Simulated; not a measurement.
# Cd on the Zn site in ZnS: how the atoms around it move

Cd on the Zn site in ZnS, a crystal with space group F4̄3m: charge state +1, in a supercell of 54 atoms whose total spin moment was set to 1 μB. The atoms were relaxed with r²SCAN.

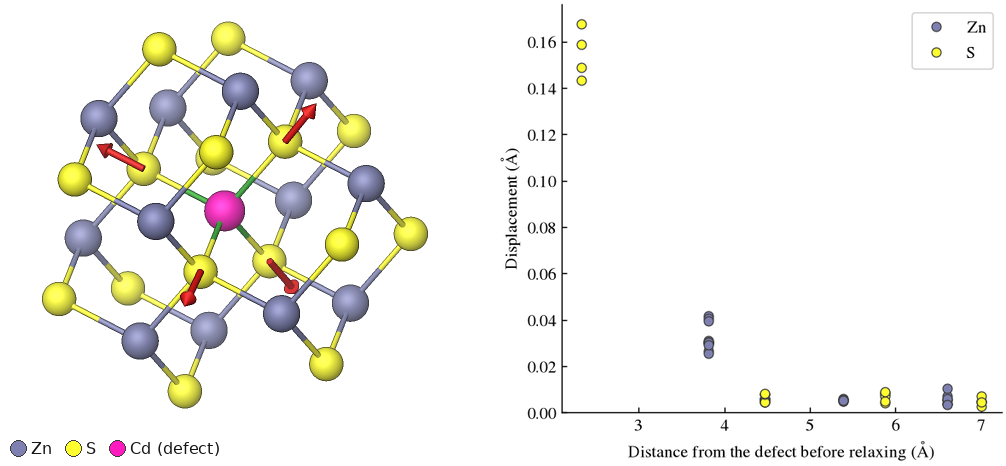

Left: the surroundings of the defect before relaxing, with arrows 9 times as long as the displacements. Right: how far each other atom moves.

The nearest neighbours of the Cd atom are four S. Their distance from it grows from 2.33 to 2.49 Å on average. The largest displacement of another atom is 0.17 Å; beyond 5.7 Å, half the shortest distance between a defect and its periodic image, no atom moves by more than 0.02 Å.

The run (relaxation of atoms, r2SCAN, spin-polarised, Zn26CdS27, 54 atoms, charge +1, k-mesh 1×1×1, cutoff 500 eV) took 10 min on 4 threads of Arm Neoverse V2, shared host.
